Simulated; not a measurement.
# C₃H₆BNO: single points with varied inputs

How do the results and run time of C₃H₆BNO respond when the settings are drawn wide?

Program: an electronic-structure code, Gaussian basis. Level of theory: the settings change from run to run. These are calculated values, not measurements.

## Step 1: The geometry

The structure was relaxed beforehand with PBE0-D4 in a triple-zeta def2 set.

SMILES `BC(=C=N)OC`, 12 atoms, charge 0, spin multiplicity 1.

Atoms are counted from 1 here; the program's logs count them from 0.

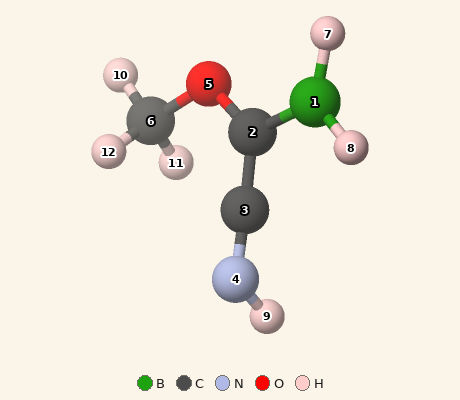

The geometry (boron green, carbon dark grey, nitrogen light blue, oxygen red, hydrogen pink); atoms are numbered from 1 in the order of the file.

## Step 2: SVWN5/def2-SVPD

This run has charge +1, multiplicity 2, atoms shaken by 0.15 Å, relativity set to none.

in.yaml

```yaml
crystal:
  periodic: [false, false, false]
  atoms:
    - {symbol: B, position_ang: [-0.106003, -1.271424, -1.851527]}
    - {symbol: C, position_ang: [0.042527, -0.537546, -0.699545]}
    - {symbol: C, position_ang: [-0.841616, -0.861434, 0.915591]}
    - {symbol: N, position_ang: [-1.719424, -1.017681, 1.719519]}
    - {symbol: O, position_ang: [0.872225, 0.809656, -0.671203]}
    - {symbol: C, position_ang: [1.100976, 1.664844, 0.580468]}
    - {symbol: H, position_ang: [0.613868, -1.114999, -2.914482]}
    - {symbol: H, position_ang: [-1.216950, -2.369562, -1.606482]}
    - {symbol: H, position_ang: [-2.061272, -0.746675, 1.780400]}
    - {symbol: H, position_ang: [1.705339, 2.333679, 0.267360]}
    - {symbol: H, position_ang: [-0.171919, 1.973151, 0.930631]}
    - {symbol: H, position_ang: [1.609459, 0.827665, 1.449762]}
basis:
  gaussian: {orbitals: def2-SVPD}
total_charge: 1
magnetization: {spin_polarized: true, initial_magnetization: 1}
hamiltonian: {xc: {name: SVWN5}, pseudopotentials: {relativity: none}}
output: {forces: true}
```

Command:

```bash
dft run in.yaml --threads 4 --pin off --events-out ev --progress --plain --max-ram 10444MiB
```

Output, cut to the lines that bear on the results:

```text
Functional definition: SVWN5
  name "SVWN5"
  cite "Dirac, Proc. Camb. Phil. Soc. 26, 376 (1930) doi:10.1017/S0305004100016108"
  cite "Slater, Phys. Rev. 81, 385 (1951) doi:10.1103/PhysRev.81.385"
  cite "Vosko, Wilk & Nusair, Can. J. Phys. 58, 1200 (1980) doi:10.1139/p80-159"
[...]
1410 factors; their error is unknown
[...]
mean field -7298.86333617 eV, -268.2282802569 hartree, gradient 1.7e-5 eV, S^2 0.752136; 3 other end points of the search recorded, 0 dependent functions left out
[...]
reference -7298.86338561 eV, -268.2282820738 hartree; 22, 21 occupied and 149, 150 virtual orbitals, 1410 factors
Total energy: -7298.86338561 eV, -268.2282820738 hartree
Atom 0 at    -0.106003    -1.271424    -1.851527 Å, force    -2.260790    -5.054633    -4.012386 eV/Å
Atom 1 at     0.042527    -0.537546    -0.699545 Å, force     2.027287     7.174265     7.202572 eV/Å
Atom 2 at    -0.841616    -0.861434     0.915591 Å, force    -0.257354    -0.221373    -1.354817 eV/Å
Atom 3 at    -1.719424    -1.017681     1.719519 Å, force   205.954379  -156.866200   -41.130112 eV/Å
Atom 4 at     0.872225     0.809656    -0.671203 Å, force    -2.291941    -3.651458     2.043729 eV/Å
Atom 5 at     1.100976     1.664844     0.580468 Å, force    -8.170331    -9.653086     3.467605 eV/Å
Atom 6 at     0.613868    -1.114999    -2.914482 Å, force    -1.082306    -0.168721     1.261695 eV/Å
Atom 7 at    -1.216950    -2.369562    -1.606482 Å, force     2.463463     2.309441    -0.745674 eV/Å
Atom 8 at    -2.061272    -0.746675     1.780400 Å, force  -203.692679   158.169050    38.573164 eV/Å
Atom 9 at     1.705339     2.333679     0.267360 Å, force     4.685448     5.819248    -2.285017 eV/Å
Atom 10 at    -0.171919     1.973151     0.930631 Å, force     4.005887    -0.418501    -0.777625 eV/Å
Atom 11 at     1.609459     0.827665     1.449762 Å, force    -1.381062     2.561966    -2.243134 eV/Å
Dipole moment:    -0.199162     0.093930     0.446895 e Å
```

Run time: 2.2 s. Hardware: 4 threads of Arm Neoverse V2, shared host; peak memory 0.56 GiB.

Largest force 262.137 eV/Å, ⟨S²⟩ 0.752.

## Step 3: wB97X/def2-TZVP

This run has a grid of angular degree 11, the search for lower states set to full.

in.yaml

```yaml
crystal:
  periodic: [false, false, false]
  atoms:
    - {symbol: B, position_ang: [-0.186704, -1.299709, -1.674347]}
    - {symbol: C, position_ang: [0.027475, -0.355154, -0.518821]}
    - {symbol: C, position_ang: [-0.734413, -0.603181, 0.552266]}
    - {symbol: N, position_ang: [-1.347855, -0.962402, 1.532293]}
    - {symbol: O, position_ang: [0.907400, 0.691889, -0.582935]}
    - {symbol: C, position_ang: [1.032576, 1.449621, 0.594944]}
    - {symbol: H, position_ang: [0.425433, -1.150027, -2.689298]}
    - {symbol: H, position_ang: [-0.975421, -2.187480, -1.546587]}
    - {symbol: H, position_ang: [-2.294752, -0.616124, 1.669521]}
    - {symbol: H, position_ang: [1.770216, 2.225151, 0.395332]}
    - {symbol: H, position_ang: [0.079390, 1.921444, 0.868060]}
    - {symbol: H, position_ang: [1.373556, 0.830673, 1.433572]}
basis:
  gaussian: {orbitals: def2-TZVP, final_grid: {core_spheres: 5, valence_spheres: 4, degree: 11}}
hamiltonian: {xc: {name: wB97X}}
scf: {lower_state_search: full}
```

The command is unchanged.

Output, cut to the lines that bear on the results:

```text
Functional definition: wB97X
  name "wB97X"
  cite "Chai & Head-Gordon, J. Chem. Phys. 128, 084106 (2008) doi:10.1063/1.2834918"
  cite "Becke, J. Chem. Phys. 107, 8554 (1997) doi:10.1063/1.475007"
[...]
  # The coefficients of nought are those of the uniform gas.
[...]
      + exact_x_lr(omega)
[...]
      + integral(e_c_pw_opposite_spin*poly(b97_u_opposite, 1, cos1, cos2, cos3, cos4))
1279 factors; their error is unknown
346 factors; integrals over basis functions are off by at most 1.4e-5 eV
[...]
mean field -7420.58322718 eV, -272.7014037471 hartree, gradient 5.6e-5 eV, S^2 0.000000; 0 other end points of the search recorded, 0 dependent functions left out
reference -7420.58320500 eV, -272.7014029317 hartree; 22, 22 occupied and 200, 200 virtual orbitals, 1279 factors
Total energy: -7420.58320500 eV, -272.7014029317 hartree
```

Run time: 1.8 s. Hardware: 4 threads of Arm Neoverse V2, shared host; peak memory 0.56 GiB.

## Step 4: revPBE/def2-SVPD

This run has high accuracy, the search for lower states set to light.

in.yaml, as its differences from that of step 3:

```diff
@@ -16,4 +16,5 @@
 basis:
-  gaussian: {orbitals: def2-TZVP, final_grid: {core_spheres: 5, valence_spheres: 4, degree: 11}}
-hamiltonian: {xc: {name: wB97X}}
-scf: {lower_state_search: full}
+  gaussian: {orbitals: def2-SVPD}
+hamiltonian: {xc: {name: revPBE}}
+accuracy: high
+scf: {lower_state_search: light}
```

Launched as before.

Output:

```text
Functional definition: revPBE
  name "revPBE"
  cite "Zhang & Yang, Phys. Rev. Lett. 80, 890 (1998) doi:10.1103/PhysRevLett.80.890"
  cite "Perdew, Burke & Ernzerhof, Phys. Rev. Lett. 77, 3865 (1996) doi:10.1103/PhysRevLett.77.3865"
  parameter kappa = 1.245
  parameter beta = 0.06672455060314922
  exchange = pbe_x(kappa = kappa, mu = beta*pi^2/3)
  correlation = pbe_c(beta = beta)
3524 factors; integrals over basis functions are off by at most 3.3e-9 eV
mean field evaluation 1: about -7403.9718 eV, gradient 6.0e1 eV
mean field evaluation 2: about -7389.3226 eV, gradient 9.9e1 eV
mean field evaluation 4: about -7412.4965 eV, gradient 9.4e0 eV
mean field evaluation 8: about -7412.7105 eV, gradient 7.1e-1 eV
mean field evaluation 16: about -7412.7068 eV, gradient 3.0e-4 eV
mean field -7412.70684314 eV, -272.4119519722 hartree, gradient 3.4e-8 eV, S^2 0.000000; 0 other end points of the search recorded, 0 dependent functions left out
reference -7412.70684966 eV, -272.4119522117 hartree; 22, 22 occupied and 149, 149 virtual orbitals, 3524 factors
Total energy: -7412.70684966 eV, -272.4119522117 hartree
```

Run time: 6 s. Hardware: 4 threads of Arm Neoverse V2, shared host; peak memory 0.8 GiB.

## Step 5: B2PLYP/def2-SVPD

Options: multiplicity 3, coordinates scaled by 0.96, a point charge of 2.00 e beside it.

in.yaml

```yaml
crystal:
  periodic: [false, false, false]
  atoms:
    - {symbol: B, position_ang: [-0.179236, -1.247720, -1.607373]}
    - {symbol: C, position_ang: [0.026376, -0.340948, -0.498068]}
    - {symbol: C, position_ang: [-0.705037, -0.579054, 0.530176]}
    - {symbol: N, position_ang: [-1.293940, -0.923906, 1.471001]}
    - {symbol: O, position_ang: [0.871104, 0.664213, -0.559618]}
    - {symbol: C, position_ang: [0.991273, 1.391636, 0.571146]}
    - {symbol: H, position_ang: [0.408416, -1.104026, -2.581726]}
    - {symbol: H, position_ang: [-0.936404, -2.099981, -1.484723]}
    - {symbol: H, position_ang: [-2.202962, -0.591479, 1.602740]}
    - {symbol: H, position_ang: [1.699407, 2.136145, 0.379519]}
    - {symbol: H, position_ang: [0.076214, 1.844586, 0.833338]}
    - {symbol: H, position_ang: [1.318613, 0.797446, 1.376229]}
basis:
  gaussian: {orbitals: def2-SVPD, point_charges: [{charge: 2.00, position_ang: [5.035, 0.381, 0.146]}]}
magnetization: {spin_polarized: true, initial_magnetization: 2}
hamiltonian: {xc: {name: B2PLYP}}
```

Same command.

Output, cut to the lines that bear on the results:

```text
Functional definition: B2PLYP
  name "B2PLYP"
  cite "Grimme, J. Chem. Phys. 124, 034108 (2006) doi:10.1063/1.2148954"
  cite "Becke, Phys. Rev. A 38, 3098 (1988) doi:10.1103/PhysRevA.38.3098"
  cite "Lee, Yang & Parr, Phys. Rev. B 37, 785 (1988) doi:10.1103/PhysRevB.37.785"
[...]
1695 factors; integrals over basis functions are off by at most 1.1e-3 eV
[...]
a density is far from that of the atoms, so the factors are made again for it
1750 factors; integrals over basis functions are off by at most 7.8e-4 eV
[...]
mean field -7396.91134168 eV, -271.8314780002 hartree, gradient 2.3e-6 eV, S^2 2.015452; 1 other end points of the search recorded, 0 dependent functions left out
6 core orbitals not correlated: weight in the atoms' cores, before any rotation towards them, 1.000 or more for the frozen orbitals, at most 0.000 for the correlated occupied ones
reference -7396.91155386 eV, -271.8314857975 hartree; 17, 15 occupied and 148, 150 virtual orbitals, 1750 factors
second order -28.06770761 eV of doubles, -0.00000000 eV of singles
Total energy: -7404.48983491 eV, -272.1099824895 hartree
```

It took 13 s on 4 threads of Arm Neoverse V2, shared host; peak memory 0.64 GiB.

⟨S²⟩ 2.015.

## Step 6: revPBE/6-31++G**

Options: D3(BJ) dispersion, high accuracy.

in.yaml

```yaml
crystal:
  periodic: [false, false, false]
  atoms:
    - {symbol: B, position_ang: [-0.186704, -1.299709, -1.674347]}
    - {symbol: C, position_ang: [0.027475, -0.355154, -0.518821]}
    - {symbol: C, position_ang: [-0.734413, -0.603181, 0.552266]}
    - {symbol: N, position_ang: [-1.347855, -0.962402, 1.532293]}
    - {symbol: O, position_ang: [0.907400, 0.691889, -0.582935]}
    - {symbol: C, position_ang: [1.032576, 1.449621, 0.594944]}
    - {symbol: H, position_ang: [0.425433, -1.150027, -2.689298]}
    - {symbol: H, position_ang: [-0.975421, -2.187480, -1.546587]}
    - {symbol: H, position_ang: [-2.294752, -0.616124, 1.669521]}
    - {symbol: H, position_ang: [1.770216, 2.225151, 0.395332]}
    - {symbol: H, position_ang: [0.079390, 1.921444, 0.868060]}
    - {symbol: H, position_ang: [1.373556, 0.830673, 1.433572]}
basis:
  gaussian: {orbitals: "6-31++G**"}
hamiltonian: {xc: {name: revPBE}, dispersion: d3bj}
accuracy: high
output: {forces: true}
```

Launched as before.

Output, cut to the lines that bear on the results:

```text
Functional definition: revPBE
  name "revPBE"
  cite "Zhang & Yang, Phys. Rev. Lett. 80, 890 (1998) doi:10.1103/PhysRevLett.80.890"
  cite "Perdew, Burke & Ernzerhof, Phys. Rev. Lett. 77, 3865 (1996) doi:10.1103/PhysRevLett.77.3865"
[...]
3261 factors; integrals over basis functions are off by at most 3.3e-9 eV
[...]
mean field -7418.12143820 eV, -272.6109346704 hartree, gradient 8.4e-8 eV, S^2 0.000000; 0 other end points of the search recorded, 0 dependent functions left out
[...]
reference -7418.12144757 eV, -272.6109350147 hartree; 22, 22 occupied and 128, 128 virtual orbitals, 3261 factors
Total energy: -7418.72512315 eV, -272.6331196833 hartree
Atom 0 at    -0.186704    -1.299709    -1.674347 Å, force    -0.039652    -0.157654    -0.181602 eV/Å
Atom 1 at     0.027475    -0.355154    -0.518821 Å, force     0.170793    -0.255871    -0.559936 eV/Å
Atom 2 at    -0.734413    -0.603181     0.552266 Å, force     0.307959     0.416510    -0.720377 eV/Å
Atom 3 at    -1.347855    -0.962402     1.532293 Å, force    -0.607791    -0.756454     1.563272 eV/Å
Atom 4 at     0.907400     0.691889    -0.582935 Å, force     0.534979     0.237895    -0.797757 eV/Å
Atom 5 at     1.032576     1.449621     0.594944 Å, force     0.069258     0.296739     0.432250 eV/Å
Atom 6 at     0.425433    -1.150027    -2.689298 Å, force     0.119331     0.031190    -0.200056 eV/Å
Atom 7 at    -0.975421    -2.187480    -1.546587 Å, force    -0.148127    -0.182121     0.001746 eV/Å
Atom 8 at    -2.294752    -0.616124     1.669521 Å, force    -0.461760     0.121863     0.124216 eV/Å
Atom 9 at     1.770216     2.225151     0.395332 Å, force     0.244918     0.256549    -0.069938 eV/Å
Atom 10 at     0.079390     1.921444     0.868060 Å, force    -0.306867     0.175796     0.113350 eV/Å
Atom 11 at     1.373556     0.830673     1.433572 Å, force     0.116959    -0.184442     0.294833 eV/Å
Dipole moment:    -0.279351     0.371646     0.417035 e Å
```

Run time: 6 s. Hardware: 4 threads of Arm Neoverse V2, shared host; peak memory 0.61 GiB.

Largest force 1.840 eV/Å, dipole 3.00 D.

[end of part 1 of 2]
